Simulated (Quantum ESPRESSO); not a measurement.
# Al2O3 (Corundum, R-3c): the Al K absorption edge, part 2 of 4

Aim: the near-edge shape at the Al K edge of Al2O3 (Corundum, R-3c), and what the core hole does to it.

Quantum ESPRESSO 7.5; X-ray absorption near-edge structure, plane-wave PAW PBE, one-electron final states by a Lanczos continued fraction.

So far. Step 2 (Ground state of the crystal): The mesh shows a gap of 6.21 eV, so the hole is first treated in a charged cell, without the excited electron. Step 3 (Spectrum without a core hole, Al atom 1): Main maxima below 24 eV (height): 8.9 eV (2.31), 11.6 eV (1.57), 14.0 eV (1.32), 16.1 eV (1.10) and 23.1 eV (0.79). A K edge sees empty p states on the absorber.

**6. The atom with a core hole**

Level of this step: all-electron atom with a core hole and its PAW potential, PBE, scalar-relativistic (Quantum ESPRESSO).

The frozen core must hold the hole, so the absorber gets a data set of its own.

File Al.pbe-nl-kjpaw-1sch.ld1.in:

```
&input
   title='Al', zed=13., rel=1, iswitch=3, dft='PBE',
   config='1s1 2s2 2p6 3s2 3p2 3d-1'
/
&inputp
   file_pseudopw='Al.pbe-nl-kjpaw-1sch.UPF', author='',
   lpaw=.true.,
   pseudotype=3,
   lloc=2,
   which_augfun='PSQ',
   rmatch_augfun_nc=.true.,
   nlcc=.true.,
   new_core_ps=.true.,
   rcore=1.8,
   tm=.true.,
   zval=4,
   lgipaw_reconstruction=.true., use_paw_as_gipaw=.true.
/
5
3S  1  0  2.00  0.00  1.50  1.90  0.0
3S  1  0  0.00  6.00  1.50  1.90  0.0
3P  2  1  2.00  0.00  1.50  1.90  0.0
3P  2  1  0.00  3.50  1.50  1.90  0.0
3D  3  2  0.00  1.00  1.90  1.90  0.0
```

Launch:

```
> ld1.x < Al.pbe-nl-kjpaw-1sch.ld1.in > Al.pbe-nl-kjpaw-1sch.ld1.out
```

The program printed:

```text
     [... banner and references ...]
PAW data will be used for GIPAW calculation
     --------------------------- All-electron run ----------------------------

     Al
     scalar relativistic calculation

     atomic number is 13.00
     dft =PBE   lsd =0 sic =0 latt =0  beta=0.20 tr2=1.0E-14
     Exchange-correlation= PBE
                           (   1   4   3   4   0   0   0)
     mesh =1135 r(mesh) = 100.48924 a.u. xmin = -7.00 dx = 0.01250
     1 Ry =  13.60569312 eV, c = 137.03599908

     n l     nl                  e(Ry)          e(Ha)          e(eV)
     1 0     1S 1( 1.00)      -120.5701       -60.2851     -1640.4402
     2 0     2S 1( 2.00)        -9.7382        -4.8691      -132.4946
     2 1     2P 1( 6.00)        -7.0846        -3.5423       -96.3903
[...]
final scf error:  4.9E-15 reached in  40 iterations

     Etot =    -369.793621 Ry,    -184.896811 Ha,   -5031.298531 eV

     Ekin =     370.106043 Ry,     185.053022 Ha,    5035.549248 eV
     Encl =    -903.589649 Ry,    -451.794825 Ha,  -12293.963476 eV
     Eh   =     193.951582 Ry,      96.975791 Ha,    2638.845708 eV
     Exc  =     -30.261598 Ry,     -15.130799 Ha,    -411.730011 eV

     normalization and overlap integrals

     s(1S/1S) =  1.000000  <r> =   0.1175  <r2> =    0.0185  r(max) =   0.0769
     s(1S/2S) = -0.000719
     s(1S/3S) = -0.000199
     s(2S/2S) =  1.000000  <r> =   0.5865  <r2> =    0.4108  r(max) =   0.4712
     s(2S/3S) = -0.000103
     s(2P/2P) =  1.000000  <r> =   0.5391  <r2> =    0.3662  r(max) =   0.3906
     s(2P/3P) = -0.000070
     s(3S/3S) =  1.000000  <r> =   2.2148  <r2> =    5.7130  r(max) =   1.8405
     s(3P/3P) =  1.000000  <r> =   2.7727  <r2> =    9.2531  r(max) =   2.1384

[...]
final scf error:  4.9E-15 reached in  40 iterations

     Etot =    -369.793621 Ry,    -184.896811 Ha,   -5031.298531 eV

     Ekin =     370.106043 Ry,     185.053022 Ha,    5035.549248 eV
     Encl =    -903.589649 Ry,    -451.794825 Ha,  -12293.963476 eV
     Eh   =     193.951582 Ry,      96.975791 Ha,    2638.845708 eV
     Exc  =     -30.261598 Ry,     -15.130799 Ha,    -411.730011 eV

     normalization and overlap integrals

     s(1S/1S) =  1.000000  <r> =   0.1175  <r2> =    0.0185  r(max) =   0.0769
     s(1S/2S) = -0.000719
     s(1S/3S) = -0.000199
     s(2S/2S) =  1.000000  <r> =   0.5865  <r2> =    0.4108  r(max) =   0.4712
     s(2S/3S) = -0.000103
     s(2P/2P) =  1.000000  <r> =   0.5391  <r2> =    0.3662  r(max) =   0.3906
     s(2P/3P) = -0.000070
     s(3S/3S) =  1.000000  <r> =   2.2148  <r2> =    5.7130  r(max) =   1.8405
     s(3P/3P) =  1.000000  <r> =   2.7727  <r2> =    9.2531  r(max) =   2.1384

     ------------------------ End of All-electron run ------------------------

     ---------------------- Testing the pseudopotential ----------------------

     Al
     scalar relativistic calculation

     atomic number is 13.00   valence charge is  4.00
     dft = SLA  PW   PBX  PBC   lsd =0 sic =0 latt =0  beta=0.20 tr2=1.0E-14
     mesh =1135 r(mesh) = 100.48924 xmin = -7.00 dx = 0.01250

     n l     nl             e AE (Ry)        e PS (Ry)    De AE-PS (Ry)
     1 0     3S   1( 2.00)       -0.76157       -0.76157        0.00000
     2 1     3P   1( 2.00)       -0.30820       -0.30820        0.00000

     eps = 1.1E-15  iter =  3

     Etot =    -369.793621 Ry,    -184.896811 Ha,   -5031.298531 eV
     Etotps =   -35.237094 Ry,     -17.618547 Ha,    -479.425091 eV

     Ekin =      10.108326 Ry,       5.054163 Ha,     137.530779 eV
     Encl =     -20.927800 Ry,     -10.463900 Ha,    -284.737231 eV
     Ehrt =       5.843977 Ry,       2.921988 Ha,      79.511355 eV
     Ecxc =     -30.261596 Ry,     -15.130798 Ha,    -411.729995 eV
     (Ecc =      -0.403071 Ry,      -0.201535 Ha,      -5.484058 eV)

     ---------------------- End of pseudopotential test ----------------------
```

Wall time 0.71 s (1 MPI rank of Arm Neoverse V2, shared host); peak memory 0.12 GiB.

Removing the core electron and adding it to the valence shell costs the free atom 1572.5 eV.

**7. Cell with FCH, Al atom 1**

The holes are 4.8 Å apart. The excited electron is left out and a uniform background balances the charge.

File scf.in:

```
&control
   calculation='scf', prefix='x', pseudo_dir='../pp', outdir='tmp', tprnfor=.true.
/
&system
   ibrav=0, nat=10, ntyp=3, nbnd=28
   ecutwfc=47, ecutrho=360
   occupations='fixed'
   tot_charge=1
/
&electrons
   conv_thr=1.0e-07, electron_maxstep=120
   mixing_beta=0.5
/
ATOMIC_SPECIES
Al0 1.0 Al.pbe-nl-kjpaw-1sch.UPF
Al 1.0 Al.pbe-nl-kjpaw.UPF
O 1.0 O.pbe-n-kjpaw.UPF
CELL_PARAMETERS angstrom
  -2.38025000 4.12271393 0.00000000
  2.38025000 4.12271393 0.00000000
  -2.38025000 -1.37423798 -4.33186667
ATOMIC_POSITIONS crystal
Al0  0.85216000 0.29568000 0.44352000
Al   0.64784000 0.70432000 0.05648000
Al   0.14784000 0.70432000 0.55648000
Al   0.35216000 0.29568000 0.94352000
O    0.75000000 0.80668000 0.75000000
O    0.44332000 0.50000000 0.75000000
O    0.05668000 0.19332000 0.75000000
O    0.25000000 0.19332000 0.25000000
O    0.55668000 0.50000000 0.25000000
O    0.94332000 0.80668000 0.25000000
K_POINTS automatic
5 5 5 0 0 0
```

Launch:

```
> OMP_NUM_THREADS=1 mpirun --oversubscribe --bind-to none -np 8 pw.x -nk 8 -in scf.in > scf.out
```

The program printed:

```text
     [... banner and references ...]
[banner, memory and clock lines left out]
using ibrav=0 with symmetry is DISCOURAGED, use correct ibrav instead

     G-vector sticks info

     bravais-lattice index     =            0
     lattice parameter (alat)  =       8.9960  a.u.
     unit-cell volume          =     573.7299 (a.u.)^3
     number of atoms/cell      =           10
     number of atomic types    =            3
     number of electrons       =        48.00
     number of Kohn-Sham states=           28
     kinetic-energy cutoff     =      47.0000  Ry
     charge density cutoff     =     360.0000  Ry
     scf convergence threshold =      1.0E-07
     mixing beta               =       0.5000
     number of iterations used =            8  plain     mixing
     Exchange-correlation= SLA  PW   PBX  PBC
                           (   1   4   3   4   0   0   0)

     celldm(1)=   8.996041  celldm(2)=   0.000000  celldm(3)=   0.000000
     celldm(4)=   0.000000  celldm(5)=   0.000000  celldm(6)=   0.000000

     crystal axes: (cart. coord. in units of alat)
               a(1) = (  -0.500000   0.866025   0.000000 )
               a(2) = (   0.500000   0.866025   0.000000 )
               a(3) = (  -0.500000  -0.288675  -0.909960 )

     reciprocal axes: (cart. coord. in units 2 pi/alat)
               b(1) = ( -1.000000  0.577350  0.366316 )
               b(2) = (  1.000000  0.577350 -0.732633 )
               b(3) = (  0.000000  0.000000 -1.098949 )

     PseudoPot. #1 for Al:     Pseudo is Projector augmented-wave + core cor, Zval =  4.0

     PseudoPot. #2 for Al:     Pseudo is Projector augmented-wave + core cor, Zval =  3.0

     ../pp/O.pbe-n-kjpaw.UPF
[...]
iteration # 11     ecut=    47.00 Ry     beta= 0.50
     Davidson diagonalization with overlap
     ethr =  5.08E-08,  avg # of iterations =  2.0

     total energy              =    -406.15439491 Ry
     estimated scf accuracy    <       0.00000141 Ry

     iteration # 12     ecut=    47.00 Ry     beta= 0.50
     Davidson diagonalization with overlap
     ethr =  2.94E-09,  avg # of iterations =  6.4

     End of self-consistent calculation

          k = 0.0000 0.0000 0.0000 (  3173 PWs)   bands (ev):

   -11.5144  -9.1225  -8.9188  -8.9188  -8.4277  -8.4277   0.2751   1.8059
     2.0148   2.0148   3.1367   3.5550   3.5550   4.2855   4.9806   6.2530
     6.2530   6.5616   6.5616   7.3430   7.3430   7.7786   7.8122   7.8122
    13.2705  16.4871  17.1923  18.0792

     [... bands of 22 further k-points ...]

     highest occupied, lowest unoccupied level (ev):     7.8122   13.2705

!    total energy              =    -406.15439622 Ry
     total all-electron energy =     -2732.220606 Ry
     estimated scf accuracy    <       0.00000004 Ry

     The total energy is the sum of the following terms:
     one-electron contribution =     -32.63304136 Ry
     hartree contribution      =      53.20323240 Ry
     xc contribution           =     -56.04757486 Ry
     ewald contribution        =    -181.57341677 Ry
     one-center paw contrib.   =    -189.10359563 Ry

     convergence has been achieved in  12 iterations

     Forces acting on atoms (cartesian axes, Ry/au):

     atom    1 type  1   force =    -0.00000000    0.00000000   -0.01366912
     atom    2 type  2   force =     0.00000000    0.00000000    0.00698253
     atom    3 type  2   force =     0.00000000    0.00000000   -0.01750276
[...]
atom    9 type  3   force =    -0.07262759   -0.00207025   -0.03603423
     atom   10 type  3   force =     0.03452091    0.06393247   -0.03603423

     Total force =     0.175562     Total SCF correction =     0.000604

     XML data file, charge density, pseudopotentials, collected wavefunctions
```

The job ended after 12 s (8 MPI ranks; peak memory 0.11 GiB).

Energy with the hole: -37173.755 eV, cores included.

**8. Spectrum with FCH, Al atom 1**

The Lanczos recursion gives the spectrum without computing empty bands; each polarisation needs a run of its own on the full k mesh. xe0 is set between filled and empty states, and states below it are cut. The file of filecore holds the core orbital, taken from the hole-free data set.

File xspectra.in:

```
&input_xspectra
   calculation='xanes_dipole', edge='K'
   prefix='x', outdir='tmp', xiabs=1, xe0=10.5413
   xonly_plot=.false., x_save_file='xanes.sav'
   xniter=3000, xcheck_conv=20, xerror=0.005
   xcoordcrys=.false., xepsilon(1)=1, xepsilon(2)=0, xepsilon(3)=0
/
&plot
   xnepoint=413, xemin=-10, xemax=45, terminator=.true., cut_occ_states=.true.
   xgamma=0.4
/
&pseudos
   filecore='../Al.wfc'
/
&cut_occ
   cut_desmooth=0.1, cut_stepl=0.05, cut_stepu=0.05, cut_ierror=1e-5
/
7 7 7 0 0 0
```

xspectra_1.in, as its differences from xspectra.in of step 8:

```diff
@@ -5,3 +5,3 @@
    xniter=3000, xcheck_conv=20, xerror=0.005
-   xcoordcrys=.false., xepsilon(1)=1, xepsilon(2)=0, xepsilon(3)=0
+   xcoordcrys=.false., xepsilon(1)=0, xepsilon(2)=0, xepsilon(3)=1
 /
```

Launch:

```
> OMP_NUM_THREADS=1 mpirun --oversubscribe --bind-to none -np 8 xspectra.x -nk 8 -in xspectra.in > xspectra.out
```

The program printed:

```text
     [... banner and references ...]
Reading input_file

     calculation: xanes_dipole

     xepsilon  [cartesian coordinates]:   1.000000   0.000000   0.000000

     xonly_plot: FALSE
        => complete calculation: Lanczos + spectrum plot

     filecore (core-wavefunction file): ../Al.wfc

     main plot parameters:
        cut_occ_states: TRUE
        gamma_mode:  constant
        -> using xgamma [eV]:  0.40
        xemin [eV]: -10.00
        xemax [eV]:  45.00
        xnepoint:  413
        xe0 [eV]:  10.541300 (energy zero read in input file)

     WARNING: variable ef_r is obsolete

                      Reading SCF save directory: x.save

     tmp/x.save/

     Exchange-correlation= PBE
                           (   1   4   3   4   0   0   0)

     G-vector sticks info

                           Getting the Fermi energy

     From SCF save directory:
        ehomo [eV]:    7.8122 (highest occupied level)
        elumo [eV]:   13.2705 (lowest occupied level)
        ef    [eV]:    7.8122

     -> ef (in eV) will be written in x_save_file

                           Energy zero of the spectrum

     -> ef will NOT be used as energy zero of the spectrum
       (because xe0 read in input file)

     G-vector sticks info

     bravais-lattice index     =            0
     lattice parameter (alat)  =       8.9960  a.u.
     unit-cell volume          =     573.7299 (a.u.)^3
     number of atoms/cell      =           10
     number of atomic types    =            3
     number of electrons       =        48.00
     number of Kohn-Sham states=           28
     kinetic-energy cutoff     =      47.0000  Ry
     charge density cutoff     =     360.0000  Ry
     Exchange-correlation= PBE
                           (   1   4   3   4   0   0   0)

     celldm(1)=   8.996041  celldm(2)=   0.000000  celldm(3)=   0.000000
     celldm(4)=   0.000000  celldm(5)=   0.000000  celldm(6)=   0.000000

     crystal axes: (cart. coord. in units of alat)
               a(1) = (  -0.500000   0.866025   0.000000 )
               a(2) = (   0.500000   0.866025   0.000000 )
               a(3) = (  -0.500000  -0.288675  -0.909960 )

     reciprocal axes: (cart. coord. in units 2 pi/alat)
               b(1) = ( -1.000000  0.577350  0.366316 )
               b(2) = (  1.000000  0.577350 -0.732633 )
               b(3) = (  0.000000  0.000000 -1.098949 )

     PseudoPot. #1 for Al:     Pseudo is Projector augmented-wave + core cor, Zval =  4.0

     PseudoPot. #2 for Al:     Pseudo is Projector augmented-wave + core cor, Zval =  3.0

     ../pp/O.pbe-n-kjpaw.UPF
     Pseudo is Projector augmented-wave + core cor, Zval =  6.0
     Shape of augmentation charge: PSQ
     Using radial grid of 1095 points,  4 beta functions with:
                l(1) =   0
                l(2) =   0
                l(3) =   1
                l(4) =   1
     Q(r) pseudized with 0 coefficients

     atomic species   valence    mass     pseudopotential
     Al0               4.00     1.00000     Al( 1.00)
     Al                3.00     1.00000     Al( 1.00)
     O                 6.00     1.00000     O ( 1.00)

      3 Sym. Ops. (no inversion) found

   Cartesian axes

     site n.     atom                  positions (alat units)
         1        Al0    tau(   1) = (  -0.5000000   0.8660254  -0.4035857  )
         2        Al     tau(   2) = (  -0.0000000   1.1547005  -0.0513946  )
         3        Al     tau(   3) = (  -0.0000000   0.5773503  -0.5063748  )
         4        Al     tau(   4) = (  -0.5000000   0.2886751  -0.8585659  )
         5        O      tau(   5) = (  -0.3466600   1.1316181  -0.6824703  )
         6        O      tau(   6) = (  -0.3466600   0.6004327  -0.6824703  )
         7        O      tau(   7) = (  -0.3066800  -0.0000000  -0.6824703  )
         8        O      tau(   8) = (  -0.1533400   0.3117576  -0.2274901  )
         9        O      tau(   9) = (  -0.1533400   0.8429429  -0.2274901  )
        10        O      tau(  10) = (  -0.1933200   1.4433757  -0.2274901  )

     number of k points=   343

     Number of k-points >= 100: set verbosity='high' to print them.

     Dense  grid:    66169 G-vectors     FFT dimensions: (  60,  60,  60)

     Smooth grid:    25019 G-vectors     FFT dimensions: (  40,  40,  45)

     The potential is recalculated from file :
     tmp/x.save/charge-density

     Starting wfcs are   40 atomic wfcs
     Checking if some PAW data can be deallocated...

               Reading core wavefunction file for the absorbing atom

     ../Al.wfc successfully read

                              Attributing the PAW radii
                     for the absorbing atom [units: Bohr radius]

        PAW proj 1: r_paw(l= 0)= 2.85  (1.5*r_cut)
        PAW proj 2: r_paw(l= 0)= 2.85  (1.5*r_cut)
        PAW proj 3: r_paw(l= 1)= 2.85  (1.5*r_cut)
        PAW proj 4: r_paw(l= 1)= 2.85  (1.5*r_cut)

        NB: The calculation will not necessary use all these r_paw values.
            - For a edge in the electric-dipole approximation,
              only the r_paw(l=1) values are used.
            - For a K edge in the electric-quadrupole approximation,
              only the r_paw(l=2) values are used.

            - For a L2 or L3 edge in the electric-quadrupole approximation,

              all projectors (s, p and d) are used.

                          Starting XANES calculation
                     in the electric dipole approximation

     Method of calculation based on the Lanczos recursion algorithm
        - STEP 1: Construction of a kpoint-dependent Lanczos basis,
          in which the Hamiltonian is tridiagonal (each 'iter'
          corresponds to the calculation of one more Lanczos vector)
        - STEP 2: Calculation of the cross-section as a continued fraction
          averaged over the k-points.

     ... Begin STEP 1 ...

        Radial transition matrix element(s) used in the calculation of the
        initial vector of the Lanczos basis (|tilde{phi}_abs> normalized)
        | For PAW proj. (l=1) #1: radial matrix element =   0.026034171
        | For PAW proj. (l=1) #2: radial matrix element =   0.041033160

NB: the    43 k-point are not all listed below because npool=  8
        |-------------------------------------------------------------
        ! k-point #     1:  ( 0.0000,  0.0000,  0.0000),  0.0058,   1
        |-------------------------------------------------------------
 okvan= T
        |   Norm of the initial Lanczos vector: 0.26594873E-01
        |   Estimated error at iter     20:   1.00665011
        |   Estimated error at iter     40:   0.64926470
        |   Estimated error at iter     60:   0.22015345
        |   Estimated error at iter     80:   0.19194098
        |   Estimated error at iter    100:   0.14281957
[...]
!   => CONVERGED at iter    240 with error=  0.00410707
        |-------------------------------------------------------------
        ! k-point #     2:  ( 0.0000,  0.0000, -0.1570),  0.0058,   1
        |-------------------------------------------------------------
 okvan= T
        |   Norm of the initial Lanczos vector: 0.26594095E-01
[...]
!   => CONVERGED at iter    320 with error=  0.00124527
        |-------------------------------------------------------------
     [... 40 further k-points ...]
        ! k-point #    43:  ( 0.8571,  0.4949, -0.6280),  0.0058,   1
        |-------------------------------------------------------------
 okvan= T
        |   Norm of the initial Lanczos vector: 0.26594269E-01
[...]
|   Estimated error at iter    320:   0.01565883
        |   Estimated error at iter    340:   0.01480307
        |   Estimated error at iter    360:   0.02071179
        !   => CONVERGED at iter    380 with error=  0.00492194

     Results of STEP 1 successfully written in x_save_file
     x_save_file name:
     ->  xanes.sav
     x_save_file version:  2

     ... End STEP 1 ...

     ... Begin STEP 2 ...

     The spectrum is calculated using the following parameters:
        xe0 [eV]:   10.5413
        the occupied states are elimintate from the spectrum
        xemin [eV]: -10.00
        xemax [eV]:  45.00
        xnepoint:  413
        constant broadening parameter [eV]:    0.400
        Core level energy [eV]:  -1559.
         (from electron binding energy of neutral atoms in X-ray data booklet)

     Cross-section successfully written in xanes.dat

     ... End STEP 2 ...

                                END JOB XSpectra
```

The job ended after 100 s (8 MPI ranks; peak memory 0.1 GiB; 13 min of CPU time).

The Al K spectrum, Al atom 1, full core hole (charged cell) (energy from the lowest empty level; intensity scaled to a mean of 1 over the first 20 eV; the points at xe0, where the cut of filled states can leave a spike, are interpolated; polarised curves are means over the symmetry-equivalent atoms):

```tsv
E (eV)	isotropic	ε ⊥ c	ε ∥ c
-2.0	0.04	0.04	0.04
-0.5	0.06	0.06	0.07
1.0	0.13	0.12	0.15
2.5	0.42	0.37	0.51
4.0	2.64	2.25	3.43
5.5	2.04	2.22	1.67
7.0	1.55	1.67	1.30
8.5	1.91	1.96	1.82
10.0	0.84	0.78	0.97
11.5	0.76	0.95	0.39
13.0	0.66	0.79	0.41
14.5	0.68	0.69	0.65
16.0	0.67	0.59	0.82
17.5	0.58	0.50	0.73
19.0	0.51	0.43	0.67
20.5	0.42	0.40	0.44
22.0	0.49	0.49	0.50
23.5	0.56	0.58	0.52
25.0	0.46	0.49	0.39
26.5	0.48	0.52	0.38
28.0	0.43	0.50	0.28
29.5	0.50	0.59	0.32
31.0	0.52	0.53	0.51
```

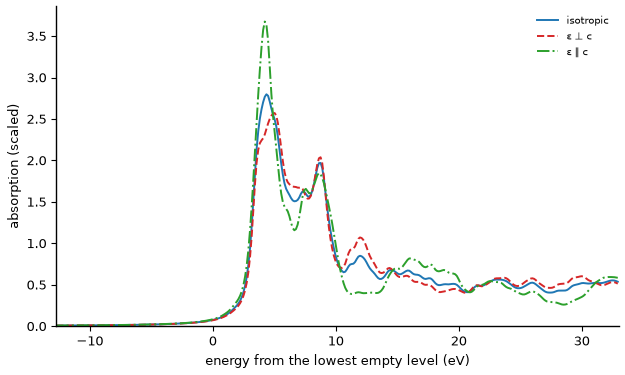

The Al K edge, Al atom 1, full core hole (charged cell): main maxima at 4.4, 7.3 and 8.8 eV.

Main maxima below 24 eV (height): 4.4 eV (2.80), 7.3 eV (1.63), 8.8 eV (1.97), 12.0 eV (0.85), 14.5 eV (0.68) and 23.0 eV (0.56). 

The hole costs E(hole) − E(ground) = 1561.44 eV, and the lowest empty level of the hole cell lies at 13.27 eV, which puts the zero at 1574.71 eV. One term is added: -13.99 eV, since the hole is spin-paired here and a spin-polarised one costs that much less in the free atom (computed apart). The photon energy is then 1560.72 eV. The tabulated edge of the element is 1559 eV. The functional and the charged cell's background leave an error of a few eV in such absolute values.

(Part 2 of 4 ends here.)

[Banner, clock and machine lines of the logs are left out without a mark of their own.]

[Logs are printed without paths, hosts, clocks, repeated set-up lines and the standing remarks that a program may print on its own settings, such as how far it seeks lower states.]

[Hosts, paths, dates, database ids (printed as entryN), source tags and the programs' standing remarks are cut or masked in the printed files.]

[Lists of maxima count a maximum above −3 eV only where it reaches 4 % of the highest in the window and stands out from its surroundings by 2 % of it (1.5 % where it reaches 55 %); shoulders and weaker maxima are passed over, and of the rest the first, up to two pre-edge ones and the few strongest are named.]
